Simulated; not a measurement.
# Structure of NbInO₄

NbInO₄ (space group P2/c, No. 13), with a = 4.849 Å, b = 5.797 Å, c = 5.143 Å and β = 91.0°. The picture shows the structure after relaxing cell and atoms with PBEsol.

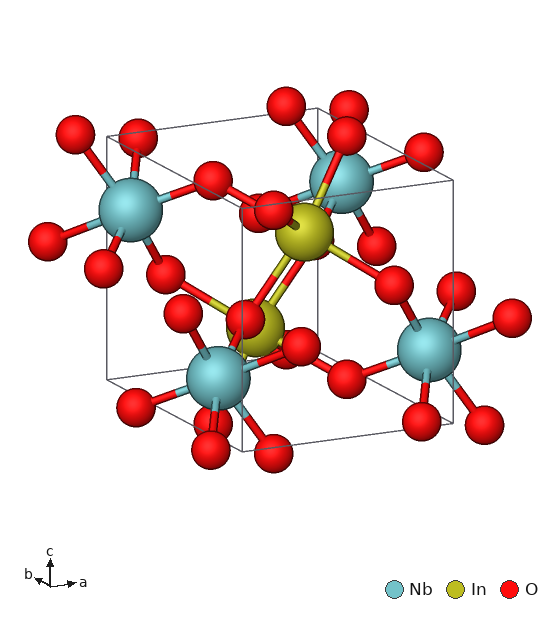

The frame is the conventional cell. Atoms beyond the cell are drawn where they complete the neighbours of those inside.

## Exercises

1. How many O atoms surround each Nb, and how far away?
2. How many O atoms surround each In, and how far away?

## Answers

1. Six O, four at 1.88–1.98 Å and two at 2.14 Å.
2. Six O, four at 2.12–2.15 Å and two at 2.24 Å.

The run (cell relaxation, PBEsol, NbInO4, 12 atoms, k-mesh 6×5×6, cutoff 420 eV) took 53 s on 4 threads of Arm Neoverse V2, shared host.
